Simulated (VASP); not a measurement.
# InP: density of states

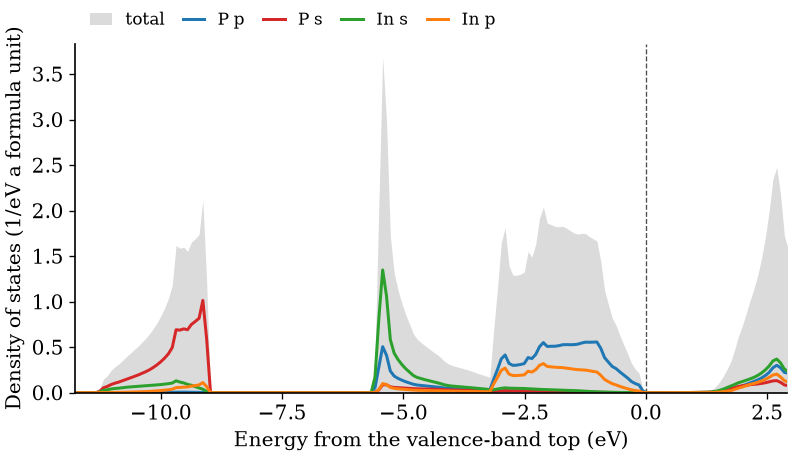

InP, cubic, space group F4̄3m (No. 216), a = 5.926 Å. Calculated in VASP with the rev-vdW-DF2 functional (10 × 10 × 10 k-points). The cell was relaxed with rev-vdW-DF2. Zero is the top of the valence band.

Between 0 and 0.41 eV the mesh has no states: that is the gap. From about −5.6 eV up to zero the filled states follow one another without a break and hold 6 electrons a formula unit. The next group, from −11.3 to −9.1 eV, holds 2 electrons: mainly P s (about 45 %). The run's other 10 electrons a formula unit lie deeper. Gaps from rev-vdW-DF2 tend to be too small. Just above the gap the states are so sparse that the curve seems empty up to about 1.4 eV. The curves by orbital and the shares of the total count only what lies inside spheres round the atoms; the rest lies between them. Spin–orbit coupling is left out; with In in the crystal it would split and shift some of these bands, gaps included.

The run (VASP, SCF and DOS, rev-vdW-DF2, InP, 2 atoms, k-mesh 10×10×10, cutoff 400 eV) took 38 s on 2 MPI ranks of AMD EPYC 7R43 (Zen 3), shared host.
